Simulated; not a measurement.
# The self-interstitial F_i (6-fold void) in LiTaF6 (R-3) at charge +1

How does the lattice of LiTaF6 (R-3) respond to F_i (6-fold void) at charge +1, and which states lie at the filling edge? The model is a cell of 64 host atoms with 1 F put in.

Calculated with an electronic-structure code; plane-wave PAW DFT, LDA; relaxation and single points of a defect supercell at fixed charge in a uniform background.

**1. Set-up**

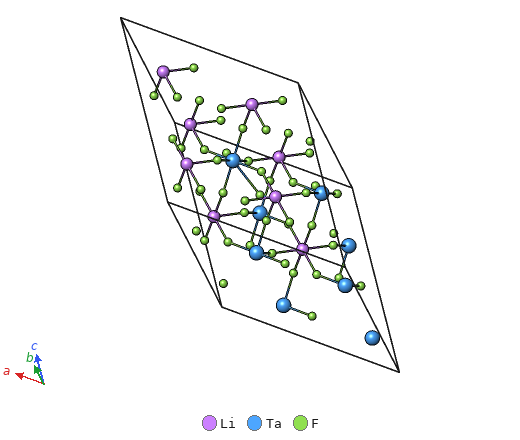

The cell as given, from a free direction (lithium purple, tantalum blue, fluorine green). Bonds to atoms that aren't drawn are left out.

The cell holds 65 atoms: 8 Li, 8 Ta and 49 F. Its edges and angles: a = 10.633 Å, b = 10.633 Å, c = 10.633 Å, α = 56.4°, β = 56.4°, γ = 56.4°. It derives from LiTaF6 (space group R-3). Nearest the centre at fractional (0.403, 0.403, 0.403): F65 at 0.00 Å, F14 at 2.08 Å, F40 at 2.08 Å, F23 at 2.08 Å, F36 at 2.15 Å, F13 at 2.15 Å, F19 at 2.15 Å, Ta58 at 2.59 Å. The cell carries charge +1.

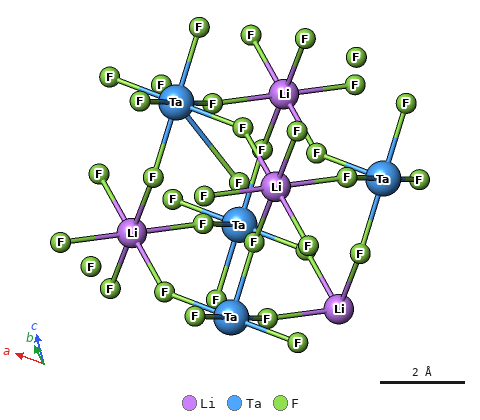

The atoms within 5 Å of the centre. Bonds to atoms that aren't drawn are left out.

Structure file:

```xyz
65
Lattice="5.0267 2.9022 8.9092 -5.0267 2.9022 8.9092 0.0000 -5.8043 8.9092" Properties=species:S:1:pos:R:3 pbc="T T T"
Li    0.0000    0.0000    6.6819
Ta    0.0000    0.0000    0.0000
F     0.9809   -1.2412    7.8146
F    -1.5653   -0.2289    7.8146
F     0.5844    1.4701    7.8146
F    -0.9809    1.2412    5.5492
F     1.5653    0.2289    5.5492
F    -0.5844   -1.4701    5.5492
Li    0.0000   -2.9022   11.1365
Ta    0.0000   -2.9022    4.4546
F     0.9809   -4.1433   12.2692
F    -1.5653   -3.1311   12.2692
F     0.5844   -1.4321   12.2692
F    -0.9809   -1.6610   10.0038
F     1.5653   -2.6733   10.0038
F    -0.5844   -4.3722   10.0038
Li   -2.5134    1.4511   11.1365
Ta   -2.5134    1.4511    4.4546
F    -1.5325    0.2099   12.2692
F    -4.0787    1.2222   12.2692
F    -1.9289    2.9211   12.2692
F    -3.4942    2.6923   10.0038
F    -0.9480    1.6800   10.0038
F    -3.0978   -0.0190   10.0038
Li   -2.5134   -1.4511   15.5911
Ta   -2.5134   -1.4511    8.9092
F    -1.5325   -2.6923   16.7239
F    -4.0787   -1.6800   16.7239
F    -1.9289    0.0190   16.7239
F    -3.4942   -0.2099   14.4584
F    -0.9480   -1.2222   14.4584
F    -3.0978   -2.9211   14.4584
Li    2.5134    1.4511   11.1365
Ta    2.5134    1.4511    4.4546
F     3.4942    0.2099   12.2692
F     0.9480    1.2222   12.2692
F     3.0978    2.9211   12.2692
F     1.5325    2.6923   10.0038
F     4.0787    1.6800   10.0038
F     1.9289   -0.0190   10.0038
Li    2.5134   -1.4511   15.5911
Ta    2.5134   -1.4511    8.9092
F     3.4942   -2.6923   16.7239
F     0.9480   -1.6800   16.7239
F     3.0978    0.0190   16.7239
F     1.5325   -0.2099   14.4584
F     4.0787   -1.2222   14.4584
F     1.9289   -2.9211   14.4584
Li    0.0000    2.9022   15.5911
Ta    0.0000    2.9022    8.9092
F     0.9809    1.6610   16.7239
F    -1.5653    2.6733   16.7239
F     0.5844    4.3722   16.7239
F    -0.9809    4.1433   14.4584
F     1.5653    3.1311   14.4584
F    -0.5844    1.4321   14.4584
Li    0.0000    0.0000   20.0457
Ta    0.0000    0.0000   13.3638
F     0.9809   -1.2412   21.1785
F    -1.5653   -0.2289   21.1785
F     0.5844    1.4701   21.1785
F    -0.9809    1.2412   18.9130
F     1.5653    0.2289   18.9130
F    -0.5844   -1.4701   18.9130
F     0.0000    0.0000   10.7715
```

Screening for the image-charge correction: ε∞ = 2.33, ε0 = (6.24, 6.24, 6.42), computed on the host (DFPT, LDA).

The cell's shortest repeat is 10.1 Å.

**2. Geometry, LDA**

Each atom starts 0.05 Å or so off its site in a random direction: a symmetric start keeps its symmetry, and would miss off-centre moves and Jahn–Teller distortions. Forces are taken at one point at (¼, ¼, ¼). The cell holds 1 electron fewer than the neutral one, with a uniform background that keeps it neutral on the whole.

A first try with fixed occupations did not converge (60 cycles in all, 35 s). This run has a Fermi–Dirac width of 0.01 eV.

File qp1.relax_smeared/input.yaml:

```yaml
crystal:
  lattice:
    - [2.5133515, 1.45108418, 4.45460925]
    - [-2.5133515, 1.45108418, 4.45460925]
    - [0.0, -2.90216831, 4.45460926]
  atoms:
    - { symbol: Li, position: [0.5, 0.5, 0.5] }
    - { symbol: Ta, position: [0.0, 0.0, 0.0] }
    - { symbol: F, position: [0.63733918, 0.24706807, 0.86987392] }
    - { symbol: F, position: [0.24706807, 0.86987392, 0.63733918] }
    - { symbol: F, position: [0.86987392, 0.63733918, 0.24706807] }
    - { symbol: F, position: [0.36266082, 0.75293193, 0.13012608] }
    - { symbol: F, position: [0.75293193, 0.13012608, 0.36266082] }
    - { symbol: F, position: [0.13012608, 0.36266082, 0.75293193] }
  supercell: [2, 2, 2]
  defects:
    - { interstitial: { symbol: F, position: [0.403011, 0.403011, 0.403011] } }
total_charge: 1
basis:
  ecutwfc: 420
  xc_grid: 2
hamiltonian:
  xc: lda
kpoints:
  mp_grid: { grid: [1, 1, 1], shift: [0.25, 0.25, 0.25] }
scf:
  occupations: { method: fermi_dirac, width: 0.01 }
  max_iter: 60
output:
  forces: true
  charged_corrections: { epsilon: 2.33, static_epsilon: [6.24, 6.24, 6.42] }
relax:
  f_tol: 0.02
  max_steps: 80
  random_displacement: { amplitude: 0.05, seed: 3725 }
checkpoint:
  write: "../qp1.relax_smeared.run"
  compress: false
  write_wavefunctions: true
  write_every: 100000
```

Run with:

```console
dft run input.yaml --threads 4 --pin off --max-ram 6594MiB --backend cpu --events-out ev --progress --plain --runs-dir out
```

Numbers of over 12 decimals in the logs are rounded to 6 here.

Output:

```text
[... repeated set-up lines and file paths are left out, and long positions are rounded to six places ...]
Engine: dft, aarch64-unknown-linux-gnu
Pseudopotentials: kind: paw
Pseudopotential: Li, paw, valence charge 3, recommended cutoff 420 eV (normal), Li.paw
Pseudopotential: Ta, paw, valence charge 13, recommended cutoff 420 eV (normal), Ta.paw
Pseudopotential: F, paw, valence charge 7, recommended cutoff 420 eV (normal), F.paw
Functional definition: SPW92
  exchange = slater_x
  correlation = pw_c
Crystal: 65 atoms, lattice volume = 779.824 Å³
Basis set: ecut = 420 eV, 15251 PW (Γ), exchange–correlation on 144×144×144 points (8 copies of the dense FFT grid, shifted against one another)
Bands: 300, of which v1, the nominal top of the filled ones, is band 235 counted from 1 (234 counted from 0)
Symmetry: 1 space group operations
k-points: 1
Non-local potential: Li, projectors of the file, l = 0: 3, l = 1: 2, l = 2: 1
Non-local potential: Ta, projectors of the file, l = 0: 3, l = 1: 2, l = 2: 2, l = 3: 1
Non-local potential: F, projectors of the file, l = 0: 2, l = 1: 2, l = 2: 1
PAW form: soft (Blöchl's): semilocal exchange-correlation on the pseudo side does not see the compensation charge
PAW frozen core: Ta, regenerated for the run's functional, and the local potential with it (the file was generated under x = pbe(κ = 0.804, μ = 0.219515), c = pbe(β = 0.066725))
PAW frozen core: F, regenerated for the run's functional, and the local potential with it (the file was generated under x = pbe(κ = 0.804, μ = 0.219515), c = pbe(β = 0.066725))
PAW one-centre angular grid: Li, 110 points (default); XC on 64 Gauss nodes
PAW one-centre angular grid: Ta, 590 points (default); XC on 64 Gauss nodes
PAW one-centre angular grid: F, 110 points (default); XC on 64 Gauss nodes
Initial density: superposition of atomic densities (neutral atoms scaled as one to the charged cell's electrons: chi_scale 0, normalization atom), corrected by the library's trained network
Initial wavefunctions: pseudopotential atomic-orbital guess
Functional: x = slater, c = lda
SCF iter   1: F=—  HF=-118038.716765 eV  |F-HF|=—  |Δ(HF+E_count)|=         —  Δρ=4.47e-2  dr2=1.28e1  ethr=1.77e-3  ⟨swp⟩=6.0  Hψ=1088  notcnv=0  defer=17
preconditioner: auto → LDOS  [insulator: Δε(μ)=0.066 eV  Ē_g=15.758 eV  σ=0.010 eV  W_gap=0.93  n_scr=198 (ndim 8)  ℏωp=26.3 eV  f_vac=0.144  D(μ)=13.90/eV (n_scr^D=64)  ε∞_Penn≈3.8  β→1.0]
SCF iter   2: F=—  HF=-118041.305157 eV  |F-HF|=—  |Δ(HF+E_count)|=    2.59e0  Δρ=7.76e-2  dr2=2.25e1  ethr=1.77e-3  ⟨swp⟩=2.0  Hψ=548  notcnv=0  defer=57
SCF iter   3: F=—  HF=-118037.588850 eV  |F-HF|=—  |Δ(HF+E_count)|=    3.72e0  Δρ=4.75e-2  dr2=5.90e0  ethr=1.77e-3  ⟨swp⟩=3.0  Hψ=546  notcnv=0  defer=60
SCF iter   4: F=—  HF=-118036.516688 eV  |F-HF|=—  |Δ(HF+E_count)|=    1.07e0  Δρ=3.01e-2  dr2=4.29e0  ethr=1.25e-3  ⟨swp⟩=2.0  Hψ=553  notcnv=0  defer=52
SCF iter   5: F=—  HF=-118036.440076 eV  |F-HF|=—  |Δ(HF+E_count)|=   7.66e-2  Δρ=3.30e-2  dr2=3.52e0  ethr=9.13e-4  ⟨swp⟩=2.0  Hψ=254  notcnv=0  defer=52
SCF iter   6: F=—  HF=-118036.357611 eV  |F-HF|=—  |Δ(HF+E_count)|=   8.25e-2  Δρ=3.13e-2  dr2=3.36e0  ethr=7.50e-4  ⟨swp⟩=1.0  Hψ=248  notcnv=0  defer=52
SCF iter   7: F=—  HF=-118036.253894 eV  |F-HF|=—  |Δ(HF+E_count)|=   1.04e-1  Δρ=2.23e-2  dr2=1.18e0  ethr=7.14e-4  ⟨swp⟩=1.0  Hψ=248  notcnv=0  defer=52
SCF iter   8: F=—  HF=-118036.210110 eV  |F-HF|=—  |Δ(HF+E_count)|=   4.38e-2  Δρ=1.40e-2  dr2=5.08e-1  ethr=2.50e-4  ⟨swp⟩=1.0  Hψ=345  notcnv=0  defer=52
SCF iter   9: F=—  HF=-118036.195607 eV  |F-HF|=—  |Δ(HF+E_count)|=   1.45e-2  Δρ=1.23e-2  dr2=3.46e-1  ethr=1.08e-4  ⟨swp⟩=2.0  Hψ=245  notcnv=0  defer=52
SCF iter  10: F=—  HF=-118036.204104 eV  |F-HF|=—  |Δ(HF+E_count)|=   8.50e-3  Δρ=1.85e-2  dr2=2.79e0  ethr=7.36e-5  ⟨swp⟩=1.0  Hψ=242  notcnv=0  defer=54  recentre
SCF iter  11: F=—  HF=-118036.194197 eV  |F-HF|=—  |Δ(HF+E_count)|=   9.91e-3  Δρ=1.26e-2  dr2=4.20e-1  ethr=7.36e-5  ⟨swp⟩=1.0  Hψ=242  notcnv=0  defer=54
SCF iter  12: F=—  HF=-118036.188629 eV  |F-HF|=—  |Δ(HF+E_count)|=   5.57e-3  Δρ=7.59e-3  dr2=1.96e-1  ethr=7.36e-5  ⟨swp⟩=1.0  Hψ=242  notcnv=0  defer=54
SCF iter  13: F=—  HF=-118036.186639 eV  |F-HF|=—  |Δ(HF+E_count)|=   1.99e-3  Δρ=5.08e-3  dr2=1.03e-1  ethr=4.16e-5  ⟨swp⟩=1.0  Hψ=242  notcnv=0  defer=54
SCF iter  14: F=—  HF=-118036.184437 eV  |F-HF|=—  |Δ(HF+E_count)|=   2.20e-3  Δρ=2.90e-3  dr2=4.71e-2  ethr=2.19e-5  ⟨swp⟩=1.0  Hψ=345  notcnv=0  defer=58
SCF iter  15: F=—  HF=-118036.183466 eV  |F-HF|=—  |Δ(HF+E_count)|=   9.71e-4  Δρ=3.68e-3  dr2=5.24e-2  ethr=1.00e-5  ⟨swp⟩=1.0  Hψ=241  notcnv=0  defer=58
SCF iter  16: F=—  HF=-118036.182528 eV  |F-HF|=—  |Δ(HF+E_count)|=   9.38e-4  Δρ=1.37e-3  dr2=1.12e-2  ethr=1.00e-5  ⟨swp⟩=1.0  Hψ=241  notcnv=0  defer=58
SCF iter  17: F=—  HF=-118036.182294 eV  |F-HF|=—  |Δ(HF+E_count)|=   2.34e-4  Δρ=6.42e-4  dr2=3.53e-3  ethr=2.38e-6  ⟨swp⟩=1.0  Hψ=241  notcnv=0  defer=58
SCF iter  18: F=—  HF=-118036.181028 eV  |F-HF|=—  |Δ(HF+E_count)|=   1.27e-3  Δρ=5.37e-4  dr2=1.93e-3  ethr=7.52e-7  ⟨swp⟩=2.0  Hψ=244  notcnv=0  defer=58
SCF iter  19: F=—  HF=-118036.180999 eV  |F-HF|=—  |Δ(HF+E_count)|=   2.84e-5  Δρ=5.45e-4  dr2=1.65e-3  ethr=4.11e-7  ⟨swp⟩=2.0  Hψ=385  notcnv=0  defer=58
SCF iter  20: F=—  HF=-118036.180964 eV  |F-HF|=—  |Δ(HF+E_count)|=   3.53e-5  Δρ=4.69e-4  dr2=6.61e-4  ethr=3.52e-7  ⟨swp⟩=1.0  Hψ=241  notcnv=0  defer=58
SCF iter  21: F=—  HF=-118036.180957 eV  |F-HF|=—  |Δ(HF+E_count)|=   6.53e-6  Δρ=5.76e-4  dr2=1.07e-3  ethr=1.41e-7  ⟨swp⟩=1.0  Hψ=241  notcnv=0  defer=58
SCF iter  22: F=—  HF=-118036.180944 eV  |F-HF|=—  |Δ(HF+E_count)|=   1.37e-5  Δρ=2.51e-4  dr2=2.08e-4  ethr=1.41e-7  ⟨swp⟩=1.0  Hψ=241  notcnv=0  defer=58
SCF iter  23: F=—  HF=-118036.180942 eV  |F-HF|=—  |Δ(HF+E_count)|=   1.50e-6  Δρ=2.40e-4  dr2=1.90e-4  ethr=4.42e-8  ⟨swp⟩=1.0  Hψ=241  notcnv=0  defer=58
SCF iter  24: F=-118036.180937 eV  HF=-118036.180939 eV  |F-HF|=1.94e-6  |Δ(HF+E_count)|=   2.85e-6  Δρ=3.20e-5  dr2=4.68e-6  ethr=2.13e-9  ⟨swp⟩=2.0  Hψ=738  notcnv=0
SCF 1 converged in 24 iterations: F = -118036.180937 eV  dr2 = 4.68e-6
  greatest PAW one-centre occupation: 1.000 electrons in one spin orbital (limit 2), on the Li atom at site 32 (counted from 0), in its partial waves of l = 0
relax step   1: F+E_penalty+E_count = -118036.18093746 eV  Δ(F+E_penalty+E_count) = +0.000e0 eV  max|allowed force component| = 3.219e0 eV/Å  Δτ_max = 0.0000 Å  (24 SCF iters, dr2 threshold 1.00e-5 eV, accepted)
[... the SCF cycles and remarks between the steps are left out from here to the last step ...]
relax step   2: F+E_penalty+E_count = -118037.37271103 eV  Δ(F+E_penalty+E_count) = -1.192e0 eV  max|allowed force component| = 1.335e0 eV/Å  Δτ_max = 0.0977 Å  (16 SCF iters, dr2 threshold 1.00e-4 eV, accepted)
relax step   3: F+E_penalty+E_count = -118037.68272611 eV  Δ(F+E_penalty+E_count) = -3.100e-1 eV  max|allowed force component| = 4.623e-1 eV/Å  Δτ_max = 0.2000 Å  (14 SCF iters, dr2 threshold 1.00e-4 eV, accepted)
relax step   4: F+E_penalty+E_count = -118037.82447926 eV  Δ(F+E_penalty+E_count) = -1.418e-1 eV  max|allowed force component| = 4.418e-1 eV/Å  Δτ_max = 0.1963 Å  (15 SCF iters, dr2 threshold 2.56e-5 eV, accepted)
relax step   5: F+E_penalty+E_count = -118038.00479107 eV  Δ(F+E_penalty+E_count) = -1.803e-1 eV  max|allowed force component| = 9.593e-1 eV/Å  Δτ_max = 0.1953 Å  (16 SCF iters, dr2 threshold 2.34e-5 eV, accepted)
relax step   6: F+E_penalty+E_count = -118038.29251329 eV  Δ(F+E_penalty+E_count) = -2.877e-1 eV  max|allowed force component| = 1.252e0 eV/Å  Δτ_max = 0.1971 Å  (11 SCF iters, dr2 threshold 1.00e-4 eV, accepted)
relax step   7: F+E_penalty+E_count = -118038.61106074 eV  Δ(F+E_penalty+E_count) = -3.185e-1 eV  max|allowed force component| = 1.074e0 eV/Å  Δτ_max = 0.2000 Å  (8 SCF iters, dr2 threshold 1.00e-4 eV, accepted)
relax step   8: F+E_penalty+E_count = -118038.88184765 eV  Δ(F+E_penalty+E_count) = -2.708e-1 eV  max|allowed force component| = 6.896e-1 eV/Å  Δτ_max = 0.1950 Å  (7 SCF iters, dr2 threshold 1.00e-4 eV, accepted)
relax step   9: F+E_penalty+E_count = -118038.96302913 eV  Δ(F+E_penalty+E_count) = -8.118e-2 eV  max|allowed force component| = 3.220e-1 eV/Å  Δτ_max = 0.0797 Å  (6 SCF iters, dr2 threshold 1.00e-4 eV, accepted)
relax step  10: F+E_penalty+E_count = -118038.89147796 eV  Δ(F+E_penalty+E_count) = +7.155e-2 eV  max|allowed force component| = 7.834e-1 eV/Å  Δτ_max = 0.2000 Å  (8 SCF iters, dr2 threshold 2.26e-5 eV, rejected (line search))
relax step  11: F+E_penalty+E_count = -118038.99245036 eV  Δ(F+E_penalty+E_count) = -2.942e-2 eV  max|allowed force component| = 7.024e-2 eV/Å  Δτ_max = 0.0732 Å  (10 SCF iters, accepted)
relax step  12: F+E_penalty+E_count = -118038.99533947 eV  Δ(F+E_penalty+E_count) = -2.889e-3 eV  max|allowed force component| = 6.559e-2 eV/Å  Δτ_max = 0.0176 Å  (8 SCF iters, accepted)
relax step  13: F+E_penalty+E_count = -118038.99706761 eV  Δ(F+E_penalty+E_count) = -1.728e-3 eV  max|allowed force component| = 5.406e-2 eV/Å  Δτ_max = 0.0133 Å  (8 SCF iters, accepted)
relax step  14: F+E_penalty+E_count = -118038.99771446 eV  Δ(F+E_penalty+E_count) = -6.469e-4 eV  max|allowed force component| = 4.712e-2 eV/Å  Δτ_max = 0.0062 Å  (6 SCF iters, dr2 threshold 1.99e-6 eV, accepted)
relax step  15: F+E_penalty+E_count = -118038.99843658 eV  Δ(F+E_penalty+E_count) = -7.221e-4 eV  max|allowed force component| = 3.336e-2 eV/Å  Δτ_max = 0.0126 Å  (7 SCF iters, dr2 threshold 1.51e-6 eV, accepted)
relax step  16: F+E_penalty+E_count = -118038.99889503 eV  Δ(F+E_penalty+E_count) = -4.584e-4 eV  max|allowed force component| = 1.915e-2 eV/Å  Δτ_max = 0.0116 Å  (8 SCF iters, dr2 threshold 5.58e-7 eV, accepted)
iter 1 solved again at ethr=3.53e-11 eV; its pass at ethr=3.10e-3 eV (dr2=1.66e-7 eV) is discarded
SCF iter   1: F=—  HF=-118038.998895 eV  |F-HF|=—  |Δ(HF+E_count)|=         —  Δρ=4.41e-6  dr2=1.66e-7  ethr=3.53e-11  ⟨swp⟩=1.0  Hψ=831  notcnv=0  defer=57
SCF iter   2: F=-118038.998895 eV  HF=-118038.998895 eV  |F-HF|=4.66e-8  |Δ(HF+E_count)|=   2.33e-8  Δρ=2.59e-6  dr2=7.84e-8  ethr=2.13e-11  ⟨swp⟩=2.0  Hψ=918  notcnv=0
SCF 17 converged in 2 iterations: F = -118038.998895 eV  dr2 = 7.84e-8
relax step  17: F+E_penalty+E_count = -118038.99889506 eV  Δ(F+E_penalty+E_count) = -2.918e-8 eV  max|allowed force component| = 1.905e-2 eV/Å  Δτ_max = 0.0000 Å  (2 SCF iters, accepted)
NSCF: frozen V_eff on 1 k-points
the band table was solved once a step of the walk had ended and its energy, with any forces and stress, was formed, with the checks that follow a solve (1108 applications of the Hamiltonian). They found nothing against the state; [...]
SCF converged after 2 iterations
Free energy (F): -118038.998895 eV
Harris-Foulkes:  -118038.998895 eV  (|F-HF|=4.66e-8)
Internal energy: -118038.998895 eV  (E = F + TS)
E sigma→0 (E₀):  -118038.998895 eV
Fermi energy:    1.852120 eV
--- Per-component energies (eV) ---
  E_band       = -5239.585522
  E_kinetic    = 13089.745894
  E_local      = -40337.632400  (includes V_loc(G=0)·N_el)
  E_nonlocal   = 3606.181538
  E_hartree    = 14679.461849
  E_xc         = -5602.408773
  E_vxc        = -6639.500848  (∫ρ·V_xc dr)
  E_paw        = -74525.649966  (= ΣΔE_a)
  E_vpaw       = -4317.403773  (= ΣTr[D̂ρ^β])
  E_aug_tail   = 0.100232  (compensation charges beyond the density's cutoff)
  E_ewald      = -28956.417826
  E_core_change = 7.620556  (= ΣΔE_core)
  E_smearing   = -0.000000  (= −TS)
  E_closure    = 0.000000  (closes the sum)
  E_deformation_potential = 12.411148  (in the stress; not in F)
  Σ components = -118038.998895   (vs F -118038.998895, Δ=0.00e0)
--- Forces (eV/Å), atoms counted from 1 ---
  atom   1  Li    -0.00012090    -0.00663479     0.00205794
  atom   2  Ta     0.00409919    -0.00142904    -0.00288771
  [... 10 atoms left out ...]
  atom  13  F      0.00581157    -0.00648811    -0.00682446
  atom  14  F      0.00054335     0.00194858     0.00293364
  [... 2 atoms left out ...]
  atom  17  Li    -0.00368087    -0.00067208     0.00467124
  [... 1 atom left out ...]
  atom  19  F     -0.00710618    -0.00338736    -0.00306280
  [... 3 atoms left out ...]
  atom  23  F      0.00513401    -0.01904567     0.00038708
  [... 9 atoms left out ...]
  atom  33  Li     0.00415146     0.00018043    -0.00265894
  [... 2 atoms left out ...]
  atom  36  F      0.00219701     0.00672653     0.00197991
  [... 3 atoms left out ...]
  atom  40  F      0.00036499     0.00313461     0.00081399
  [... 17 atoms left out ...]
  atom  58  Ta     0.00118414     0.00804598     0.01124910
  [... 6 atoms left out ...]
  atom  65  F     -0.01326324     0.01060697    -0.00105407
  max |Σ_I F_I| component: 4.65e-5 eV/Å
--- Charged-cell corrections in eV (Makov–Payne, q = +1.000 e, ε = [6.240, 6.240, 6.420]) ---
  F (periodic)     = -118038.998895  (uncorrected; the corrections below are reported, never added to it)
  E_corr1          = +0.358396  (monopole, q²α_M/2ε̄L, of the cell on which ε is isotropic)
  F Makov-Payne    = -118038.640499  (F + E_corr1; no measured alignment; for a localised charge, not one spread in a band: unchecked)
  no potential alignment in this run, which stands beside a crystal: run the host's input off dft write-host-input, and read the two finished runs by dft place-levels (neither reads a slab, a wire or a sheet, whose cell leaves a vacuum)
--- Band table (eV) ---
  k-point 0: bands = ["-65.5887", "-65.5405", "-64.9677", "-64.9598", [... 292 left out ...] "15.0968", "15.1795", "15.3851", "15.4985"]
--- Relaxed structure (17 steps of the walk, 16 accepted, 0 SCFs on fresh bases) ---
  F+E_penalty+E_count = -118038.99889506 eV   max|allowed force component| = 1.905e-2 eV/Å
  atoms:
    - { symbol: Li, position: [0.246831, 0.255531, 0.245337] }
    - { symbol: Ta, position: [-0.003066, 0.001811, 0.002751] }
    [... 10 atoms left out ...]
    - { symbol: F, position: [0.434413, 0.320449, 0.620647] }
    - { symbol: F, position: [0.172454, 0.377373, 0.575461] }
    [... 2 atoms left out ...]
    - { symbol: Li, position: [0.243229, 0.759466, 0.254850] }
    [... 1 atom left out ...]
    - { symbol: F, position: [0.325847, 0.621676, 0.427976] }
    [... 3 atoms left out ...]
    - { symbol: F, position: [0.371018, 0.550872, 0.186275] }
    [... 9 atoms left out ...]
    - { symbol: Li, position: [0.764251, 0.253723, 0.245557] }
    [... 2 atoms left out ...]
    - { symbol: F, position: [0.634818, 0.437688, 0.316766] }
    [... 3 atoms left out ...]
    - { symbol: F, position: [0.559137, 0.181169, 0.404400] }
    [... 17 atoms left out ...]
    - { symbol: Ta, position: [0.501855, 0.499793, 0.501040] }
    [... 6 atoms left out ...]
    - { symbol: F, position: [0.448891, 0.363789, 0.311930] }
```

Run time: 3.3 min. Hardware: 4 threads of Arm Neoverse V2, shared host; peak memory 1.6 GiB.

[end of part 1 of 2]

[Logs are printed without paths, hosts, clocks, repeated set-up lines and the standing remarks that a program may print on its own settings, such as how far it seeks lower states.]

[Hosts, paths, dates, database ids (printed as entryN), source tags and the programs' standing remarks are cut or masked in the printed files.]

[A defect's name tells the site on which it was built; relaxed atoms can leave that site.]

[For some hosts the program warned that the k-mesh of the response run may be too coarse for force constants and the static dielectric constant; such warnings are not shown here.]
